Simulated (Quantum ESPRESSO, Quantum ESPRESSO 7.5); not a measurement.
# V(100) under a row of overlayers

Wanted: work-function changes of V(100) along a row of adsorbates.

Calculated with Quantum ESPRESSO 7.5; plane-wave DFT, LDA, GBRV ultrasoft pseudopotentials (geometry by pw.x at PBE, GBRV ultrasoft).

**What experiment says.**

“Anisotropic work function of elemental crystals” (2019, arxiv:1902.07811) quotes from earlier work for V (polycrystalline sample, no single face): work function, loosely compared (polycrystalline sample, no single face) 4.3 eV.

**1. Starting point**

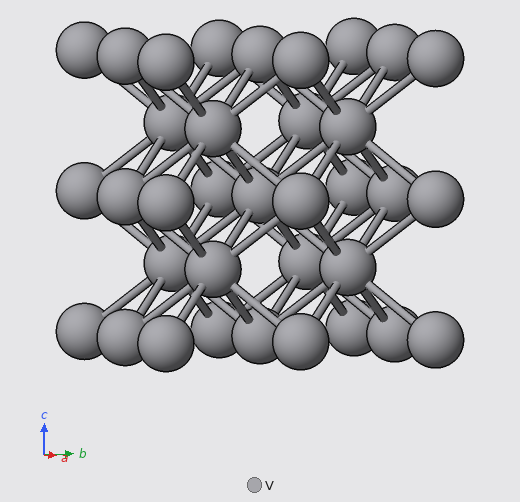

The starting structure, seen from the side, with the c axis up (vanadium grey). 2×2×1 cells are drawn. Some periodic images of atoms are drawn too.

The cell holds 5 atoms: 5 V. Cell: a = 3.020 Å, b = 3.020 Å, c = 22.040 Å, α = 90.0°, β = 90.0°, γ = 90.0°. It derives from V. Vacuum lies along c.

As a file:

```cif
data_structure
_symmetry_space_group_name_H-M 'P 1'
_symmetry_Int_Tables_number 1
_cell_length_a 3.0200
_cell_length_b 3.0200
_cell_length_c 22.0400
_cell_angle_alpha 90.000
_cell_angle_beta 90.000
_cell_angle_gamma 90.000
_cell_volume 201.01
loop_
_atom_site_label
_atom_site_type_symbol
_atom_site_fract_x
_atom_site_fract_y
_atom_site_fract_z
_atom_site_occupancy
V1 V 0.00000 0.00000 0.36298 1
V2 V 0.50000 0.50000 0.43149 1
V3 V 0.00000 0.00000 0.50000 1
V4 V 0.50000 0.50000 0.56851 1
V5 V 0.00000 0.00000 0.63702 1
```

This is the clean slab. Each overlayer is one atom a surface cell, set on the top site and held there by symmetry.

This run has no spin polarisation, although V can carry a moment. A spin-polarised state was not tried and may lie lower.

**2. Relaxing the ions, clean face, with nosym = False**

A first try, with the settings that serve most slabs.

File clean.relax.try.in:

```
&control
  prefix = 'clean.relax'
  outdir = './out'
  pseudo_dir = './pseudo'
  nstep = 40
  forc_conv_thr = 0.001
  calculation = 'relax'
/
&system
  ibrav = 0
  nat = 5
  ntyp = 1
  ecutwfc = 40
  ecutrho = 200
  occupations = 'smearing'
  smearing = 'mv'
  degauss = 0.02
/
&electrons
  conv_thr = 1e-07
  mixing_beta = 0.4
  electron_maxstep = 120
  mixing_mode = 'local-TF'
/
&ions
/
ATOMIC_SPECIES
  V   50.9415  v_pbe_v1.4.uspp.F.UPF
CELL_PARAMETERS angstrom
  3.02000000000000 0.00000000000000 0.00000000000000
  0.00000000000000 3.02000000000000 0.00000000000000
  0.00000000000000 0.00000000000000 22.04000000000000
ATOMIC_POSITIONS crystal
  V   0.000000000000 0.000000000000 0.362976406534 0 0 0
  V   0.500000000000 0.500000000000 0.431488203267 0 0 0
  V   0.000000000000 0.000000000000 0.500000000000 0 0 0
  V   0.500000000000 0.500000000000 0.568511796733
  V   0.000000000000 0.000000000000 0.637023593466
K_POINTS automatic
  8 8 1 0 0 0
```

Launch:

```console
OMP_NUM_THREADS=1 mpirun -n 4 pw.x -nk 4 -in clean.relax.try.in > clean.relax.try.out
```

What it wrote:

```text
Program PWSCF v.7.5 starts
[citation notice left out]

     Parallel version (MPI & OpenMP), running on       4 processor cores
     Number of MPI processes:                 4
     Threads/MPI process:                     1

     MPI processes distributed on     1 nodes
[...]
Current dimensions of program PWSCF are:
     Max number of different atomic species (ntypx) = 10
     Max number of k-points (npk) =  40000
     Max angular momentum in pseudopotentials (lmaxx) =  4
     Message from routine setup:
     using ibrav=0 with symmetry is DISCOURAGED, use correct ibrav instead

     K-points division:     npool     =       4
     Subspace diagonalization in iterative solution of the eigenvalue problem:
     a serial algorithm will be used

     G-vector sticks info
     --------------------
     sticks:   dense  smooth     PW     G-vecs:    dense   smooth      PW
     Sum         517     421    137                64783    46579    8271

     Using Slab Decomposition

     bravais-lattice index     =            0
     lattice parameter (alat)  =       5.7070  a.u.
     unit-cell volume          =    1356.5071 (a.u.)^3
     number of atoms/cell      =            5
     number of atomic types    =            1
     number of electrons       =        65.00
     number of Kohn-Sham states=           40
     kinetic-energy cutoff     =      40.0000  Ry
     charge density cutoff     =     200.0000  Ry
     scf convergence threshold =      1.0E-07
     mixing beta               =       0.4000
     number of iterations used =            8  local-TF  mixing
     energy convergence thresh.=      1.0E-04
     force convergence thresh. =      1.0E-03
     Exchange-correlation=  SLA  PW   PBX  PBC
                           (   1   4   3   4   0   0   0)
     nstep                     =           40

[...]
PseudoPot. # 1 for V  read from file:
     ./pseudo/v_pbe_v1.4.uspp.F.UPF
     Pseudo is Ultrasoft + core correction, Zval = 13.0
     Generated by new atomic code, or converted to UPF format
     Using radial grid of  853 points,  6 beta functions with:
                l(1) =   0
                l(2) =   0
                l(3) =   1
                l(4) =   1
                l(5) =   2
                l(6) =   2
     Q(r) pseudized with  8 coefficients,  rinner =    1.100   1.100   1.100
                                                       1.100   1.100

     atomic species   valence    mass     pseudopotential
     V                13.00    50.94150     V ( 1.00)

     16 Sym. Ops., with inversion, found

   Cartesian axes

     site n.     atom                  positions (alat units)
         1        V      tau(   1) = (   0.0000000   0.0000000   2.6490066  )
[...]
negative rho (up, down):  6.974E-03 0.000E+00

[...]
total energy              =    -725.16441433 Ry
     estimated scf accuracy    <       0.96576902 Ry

[...]
iteration # 24     ecut=    40.00 Ry     beta= 0.40
[...]
negative rho (up, down):  7.456E-03 0.000E+00

[...]
total energy              =    -725.14721484 Ry
     estimated scf accuracy    <       0.00000018 Ry

     iteration # 25     ecut=    40.00 Ry     beta= 0.40
[...]
negative rho (up, down):  7.455E-03 0.000E+00

[...]
End of self-consistent calculation

          k = 0.0000 0.0000 0.0000 (  5783 PWs)   bands (ev):

   -60.9772 -60.9762 -60.5732 -60.4787 -60.3579 -34.8804 -34.8755 -34.7683
   -34.7683 -34.7609 -34.7609 -34.5142 -34.4078 -34.4078 -34.3421 -34.2279
   -34.2279 -34.0921 -34.0212 -34.0212  -2.8587  -1.5743  -0.0332   0.5134
     0.5287   0.7977   1.2445   2.4499   3.2276   3.2827   3.4932   3.4932
     3.5254   3.5254   3.6821   3.8337   3.9680   3.9680   4.1062   4.8967

[...]
the Fermi energy is     3.2646 ev

!    total energy              =    -725.14721485 Ry
     estimated scf accuracy    <          2.4E-09 Ry
     smearing contrib. (-TS)   =       0.00033369 Ry
     internal energy E=F+TS    =    -725.14754854 Ry

     The total energy is F=E-TS. E is the sum of the following terms:
     one-electron contribution =   -5181.11641504 Ry
     hartree contribution      =    2588.74307852 Ry
     xc contribution           =     -97.74708426 Ry
     ewald contribution        =    1964.97287225 Ry

     convergence has been achieved in  25 iterations

     negative rho (up, down):  7.455E-03 0.000E+00

     Forces acting on atoms (cartesian axes, Ry/au):

     atom    1 type  1   force =     0.00000000    0.00000000    0.04882946
     atom    2 type  1   force =     0.00000000    0.00000000   -0.03539430
     atom    3 type  1   force =     0.00000000    0.00000000    0.00000000
     atom    4 type  1   force =     0.00000000    0.00000000    0.03539430
     atom    5 type  1   force =     0.00000000    0.00000000   -0.04882946

     Total force =     0.060308     Total SCF correction =     0.000083

     BFGS Geometry Optimization
     Energy error            =      4.7E-03 Ry
     Gradient error          =      4.9E-02 Ry/Bohr

     number of scf cycles    =   1
     number of bfgs steps    =   0

     energy             new  =    -725.1472148496 Ry

     new trust radius        =       0.0488294555 bohr
     new conv_thr            =       0.0000001000 Ry

ATOMIC_POSITIONS (crystal)
V                0.0000000000        0.0000000000        0.3629764065    0   0   0
V                0.5000000000        0.5000000000        0.4314882033    0   0   0
V                0.0000000000        0.0000000000        0.5000000000    0   0   0
V                0.5000000000        0.5000000000        0.5693616087
V                0.0000000000        0.0000000000        0.6358512053

 %%%%%%%%%%%%%%%%%%%%%%%%%%%%%%%%%%%%%%%%%%%%%%%%%%%%%%%%%%%%%%%%%%%%%%%%%%%%%%
     Error in routine checkallsym (1):
     some of the original symmetry operations not satisfied
 %%%%%%%%%%%%%%%%%%%%%%%%%%%%%%%%%%%%%%%%%%%%%%%%%%%%%%%%%%%%%%%%%%%%%%%%%%%%%%

     stopping ...
[the rest left out]
```

Wall time 49 s (4 MPI ranks of Arm Neoverse V2, shared host); peak memory 0.56 GiB.

This try failed: “checkallsym (1): some of the original symmetry operations not satisfied”.

The message: “checkallsym (1): some of the original symmetry operations not satisfied”. The slab starts symmetric, and holding atoms on one side alone breaks that symmetry at the first step; without symmetry the check falls away, at the price of more k points.

**3. Relaxation with pw.x, clean face**

The run is repeated without symmetry.

The upper layers and the overlayer are relaxed in a plain periodic cell; the small field of the images is left in for this step. Atoms flagged 0 0 0 are held.

clean.relax.in, as its differences from the input of step 2:

```diff
@@ -17,2 +17,3 @@
   degauss = 0.02
+  nosym = .true.
 /
```

Launch:

```console
OMP_NUM_THREADS=1 mpirun -n 4 pw.x -nk 4 -in clean.relax.in > clean.relax.out
```

What it wrote:

```text
[banner, memory and clock lines left out]
Program PWSCF v.7.5 starts
[citation notice left out]

[...]
bravais-lattice index     =            0
     lattice parameter (alat)  =       5.7070  a.u.
     unit-cell volume          =    1356.5071 (a.u.)^3
     number of atoms/cell      =            5
     number of atomic types    =            1
     number of electrons       =        65.00
     number of Kohn-Sham states=           40
     kinetic-energy cutoff     =      40.0000  Ry
     charge density cutoff     =     200.0000  Ry
     scf convergence threshold =      1.0E-07
     mixing beta               =       0.4000
     number of iterations used =            8  local-TF  mixing
     energy convergence thresh.=      1.0E-04
     force convergence thresh. =      1.0E-03
     Exchange-correlation=  SLA  PW   PBX  PBC
                           (   1   4   3   4   0   0   0)
     nstep                     =           40

[...]
PseudoPot. # 1 for V  read from file:
     ./pseudo/v_pbe_v1.4.uspp.F.UPF
     Pseudo is Ultrasoft + core correction, Zval = 13.0
     Generated by new atomic code, or converted to UPF format
     Using radial grid of  853 points,  6 beta functions with:
                l(1) =   0
                l(2) =   0
                l(3) =   1
                l(4) =   1
                l(5) =   2
                l(6) =   2
     Q(r) pseudized with  8 coefficients,  rinner =    1.100   1.100   1.100
                                                       1.100   1.100

     atomic species   valence    mass     pseudopotential
     V                13.00    50.94150     V ( 1.00)

     No symmetry found

[...]
number of k points=    34  Marzari-Vanderbilt smearing, width (Ry)=  0.0200
[...]
Dense  grid:    64783 G-vectors     FFT dimensions: (  25,  25, 192)

     Smooth grid:    46579 G-vectors     FFT dimensions: (  24,  24, 180)

     Check: negative core charge=   -0.000003

     Initial potential from superposition of free atoms

     starting charge      64.9939, renormalised to      65.0000

     negative rho (up, down):  5.928E-03 0.000E+00
     Starting wfcs are   50 randomized atomic wfcs

     per-process dynamical memory:    69.0 Mb

     Self-consistent Calculation

     iteration #  1     ecut=    40.00 Ry     beta= 0.40
     Davidson diagonalization with overlap
     ethr =  1.00E-02,  avg # of iterations =  2.6

     negative rho (up, down):  7.073E-03 0.000E+00

     total energy              =    -724.96418973 Ry
     estimated scf accuracy    <       9.57249167 Ry

     iteration #  2     ecut=    40.00 Ry     beta= 0.40
[...]
negative rho (up, down):  6.976E-03 0.000E+00

[...]
total energy              =    -725.16506964 Ry
     estimated scf accuracy    <       0.96836896 Ry

     iteration #  3     ecut=    40.00 Ry     beta= 0.40
[...]
negative rho (up, down):  7.530E-03 0.000E+00

[...]
total energy              =    -725.03507936 Ry
     estimated scf accuracy    <       1.05069992 Ry

     iteration #  4     ecut=    40.00 Ry     beta= 0.40
[...]
negative rho (up, down):  7.438E-03 0.000E+00

[...]
total energy              =    -725.16441382 Ry
     estimated scf accuracy    <       0.32561217 Ry

     iteration #  5     ecut=    40.00 Ry     beta= 0.40
[...]
negative rho (up, down):  7.089E-03 0.000E+00

[...]
total energy              =    -725.14872633 Ry
     estimated scf accuracy    <       0.13788457 Ry

     iteration #  6     ecut=    40.00 Ry     beta= 0.40
[...]
negative rho (up, down):  6.712E-03 0.000E+00

[...]
total energy              =    -725.17781222 Ry
     estimated scf accuracy    <       0.15157468 Ry

[...]
iteration # 21     ecut=    40.00 Ry     beta= 0.40
[...]
negative rho (up, down):  7.421E-03 0.000E+00

[...]
total energy              =    -725.14721474 Ry
     estimated scf accuracy    <       0.00000322 Ry

     iteration # 22     ecut=    40.00 Ry     beta= 0.40
[...]
negative rho (up, down):  7.434E-03 0.000E+00

[...]
total energy              =    -725.14721487 Ry
     estimated scf accuracy    <       0.00000067 Ry

     iteration # 23     ecut=    40.00 Ry     beta= 0.40
[...]
negative rho (up, down):  7.435E-03 0.000E+00

[...]
total energy              =    -725.14721483 Ry
     estimated scf accuracy    <       0.00000039 Ry

     iteration # 24     ecut=    40.00 Ry     beta= 0.40
[...]
negative rho (up, down):  7.455E-03 0.000E+00

[...]
End of self-consistent calculation

          k = 0.0000 0.0000 0.0000 (  5783 PWs)   bands (ev):

   -60.9786 -60.9776 -60.5746 -60.4798 -60.3593 -34.8817 -34.8768 -34.7697
   -34.7697 -34.7623 -34.7623 -34.5157 -34.4092 -34.4092 -34.3432 -34.2290
   -34.2290 -34.0934 -34.0226 -34.0226  -2.8601  -1.5756  -0.0345   0.5120
     0.5274   0.7964   1.2432   2.4484   3.2264   3.2815   3.4919   3.4919
     3.5241   3.5241   3.6808   3.8324   3.9666   3.9666   4.1050   4.8952

          k = 0.0000 0.1250 0.0000 (  5773 PWs)   bands (ev):

   -60.9748 -60.9740 -60.5659 -60.4794 -60.3658 -34.8883 -34.8812 -34.7979
   -34.7943 -34.7608 -34.7550 -34.5076 -34.4645 -34.3979 -34.3047 -34.2534
   -34.2326 -34.0738 -34.0379 -34.0357  -2.5643  -1.3199   0.1376   0.6373
     0.7120   0.9047   1.3640   2.4034   3.0639   3.2058   3.2265   3.3050
     3.3769   3.6172   3.7257   3.7279   3.8524   4.4364   4.4503   4.5062

[...]
the Fermi energy is     3.2633 ev

!    total energy              =    -725.14721481 Ry
     estimated scf accuracy    <       0.00000005 Ry
     smearing contrib. (-TS)   =       0.00033201 Ry
     internal energy E=F+TS    =    -725.14754682 Ry

     The total energy is F=E-TS. E is the sum of the following terms:
     one-electron contribution =   -5181.12360191 Ry
     hartree contribution      =    2588.75029687 Ry
     xc contribution           =     -97.74711404 Ry
     ewald contribution        =    1964.97287225 Ry

     convergence has been achieved in  24 iterations

     negative rho (up, down):  7.455E-03 0.000E+00

     Forces acting on atoms (cartesian axes, Ry/au):

     atom    1 type  1   force =     0.00000010   -0.00000001    0.04880684
     atom    2 type  1   force =    -0.00000010    0.00000010   -0.03537795
     atom    3 type  1   force =     0.00000018   -0.00000019   -0.00001566
     atom    4 type  1   force =    -0.00000007   -0.00000015    0.03538133
     atom    5 type  1   force =    -0.00000010    0.00000024   -0.04879456

     Total force =     0.060272     Total SCF correction =     0.000682

     BFGS Geometry Optimization
     Energy error            =      4.6E-03 Ry
     Gradient error          =      4.9E-02 Ry/Bohr

     number of scf cycles    =   1
     number of bfgs steps    =   0

     energy             new  =    -725.1472148130 Ry

     new trust radius        =       0.0487945645 bohr
     new conv_thr            =       0.0000001000 Ry

ATOMIC_POSITIONS (crystal)
V                0.0000000000        0.0000000000        0.3629764065    0   0   0
V                0.5000000000        0.5000000000        0.4314882033    0   0   0
V                0.0000000000        0.0000000000        0.5000000000    0   0   0
V                0.4999999869        0.4999999742        0.5693612974
V               -0.0000000181        0.0000000427        0.6358520430

[...]
NEW-OLD atomic charge density approx. for the potential

     Check: negative core charge=   -0.000003

     negative rho (up, down):  8.217E-03 0.000E+00

     per-process dynamical memory:    85.2 Mb

[...]
!    total energy              =    -725.15055886 Ry
[...]
Total force =     0.050630     Total SCF correction =     0.001486
[...]
number of bfgs steps    =   1
[...]
energy             new  =    -725.1505588559 Ry
[...]
WARNING: bfgs curvature condition failed, Theta= 0.955
     new trust radius        =       0.0536740210 bohr
[...]
!    total energy              =    -725.15342665 Ry
[...]
Total force =     0.040141     Total SCF correction =     0.000214
[...]
number of bfgs steps    =   2
[...]
energy             new  =    -725.1534266539 Ry
[...]
new trust radius        =       0.0805110315 bohr
[...]
!    total energy              =    -725.15634174 Ry
[...]
!    total energy              =    -725.15858881 Ry
[...]
Total force =     0.014195     Total SCF correction =     0.000036
[...]
number of bfgs steps    =   6
[...]
energy             new  =    -725.1585888142 Ry
[...]
new trust radius        =       0.0253811186 bohr
[...]
Self-consistent Calculation

     iteration #  1     ecut=    40.00 Ry     beta= 0.40
     Davidson diagonalization with overlap
     ethr =  1.00E-06,  avg # of iterations =  6.5

     negative rho (up, down):  7.076E-03 0.000E+00

     total energy              =    -725.15855949 Ry
     estimated scf accuracy    <       0.00754965 Ry

[...]
iteration # 15     ecut=    40.00 Ry     beta= 0.40
[...]
negative rho (up, down):  7.078E-03 0.000E+00

[...]
End of self-consistent calculation

          k = 0.0000 0.0000 0.0000 (  5783 PWs)   bands (ev):

   -60.9464 -60.7886 -60.5637 -60.4021 -60.2333 -34.8539 -34.7587 -34.7314
   -34.7314 -34.6241 -34.6241 -34.5181 -34.3748 -34.3748 -34.2510 -34.1077
   -34.1077 -34.0226 -33.9103 -33.9103  -2.8452  -1.5138   0.0624   0.3719
     0.5497   0.9025   1.0843   2.5075   3.2709   3.3688   3.5003   3.5083
     3.5083   3.6971   3.6971   3.9349   3.9349   3.9853   4.1801   4.9141

          k = 0.0000 0.1250 0.0000 (  5773 PWs)   bands (ev):

   -60.9426 -60.7812 -60.5565 -60.4054 -60.2384 -34.8595 -34.7836 -34.7603
   -34.7231 -34.6532 -34.6059 -34.4918 -34.4342 -34.3663 -34.2021 -34.1415
   -34.1167 -33.9995 -33.9281 -33.9253  -2.5490  -1.2569   0.2213   0.5157
     0.7178   0.9400   1.2621   2.4566   3.0850   3.1011   3.2665   3.3026
     3.5276   3.5971   3.7125   3.8135   4.0748   4.4039   4.4739   4.6353

[...]
-34.7503 -34.6582 -34.6303 -34.4789 -34.4250 -34.4002 -34.1850
```

The job ended after 11 min (4 MPI ranks; peak memory 0.63 GiB).

The steps of the relaxation:

| step | energy less that of the first step (eV) | largest force (eV/Å) |
| --- | --- | --- |
| 1 | 0.0000 | 1.2546 |
| 2 | -0.0455 | 1.1087 |
| 3 | -0.0845 | 0.9328 |
| 4 | -0.1242 | 0.6435 |
| 5 | -0.1470 | 0.3994 |
| 6 | -0.1505 | 0.3832 |
| 7 | -0.1548 | 0.3455 |
| 8 | -0.1603 | 0.2786 |
| 9 | -0.1664 | 0.1739 |
| 10 | -0.1700 | 0.0075 |
| 11 | -0.1700 | 0.0002 |

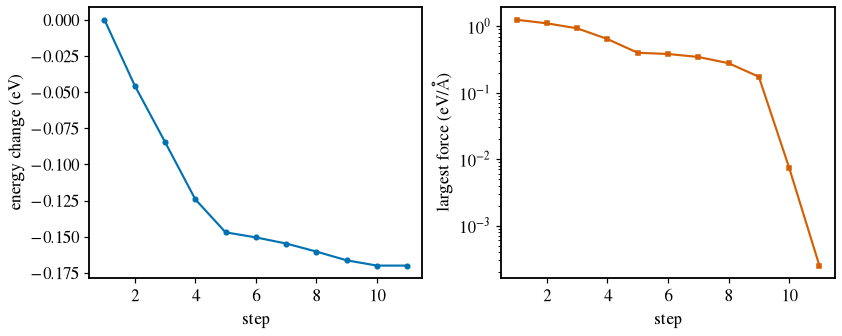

Energy and largest force along the relaxation.

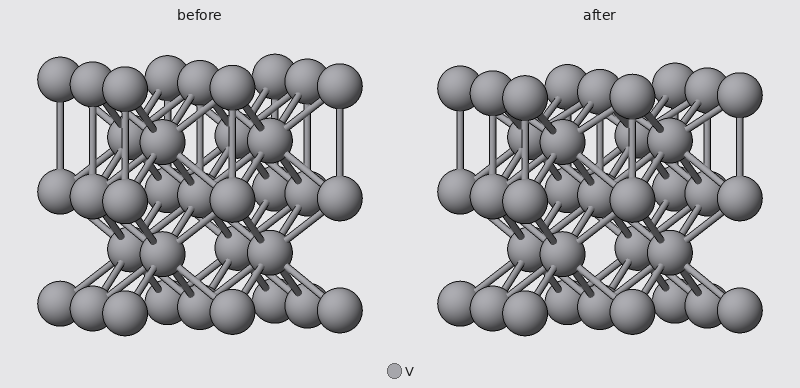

Before and after, at one scale.

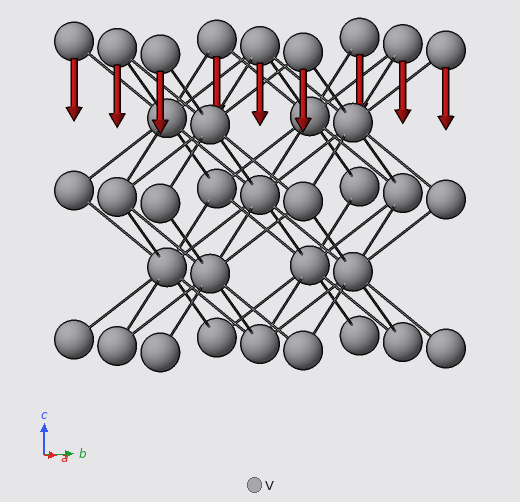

Displacements in the relaxation, exaggerated; the longest in the cell stands for 0.24 Å. 2×2×1 cells are drawn. Some periodic images of atoms are drawn too.

The atoms that moved most (Å):

| atom | dx | dy | dz | length |
| --- | --- | --- | --- | --- |
| V5 | 0.000 | 0.000 | -0.240 | 0.240 |

The relaxation lowers the energy by 34 meV an atom. On the free atoms the largest force ends at 0.000 eV/Å.

This step gave:

```
free energy  : -9866.3005 eV
Fermi energy : 3.28 eV
```

(Part 1 of 8 ends here.)

[Logs are printed without paths, hosts, clocks, repeated set-up lines and the standing remarks that a program may print on its own settings, such as how far it seeks lower states.]

[Hosts, paths, dates, database ids (printed as entryN), source tags and the programs' standing remarks are cut or masked in the printed files.]

[Maps of the electrostatic potential energy from the unnamed code leave out the sawtooth potential of an applied field or a dipole correction, so their vacuum need not be flat; planar profiles and work functions include it.]
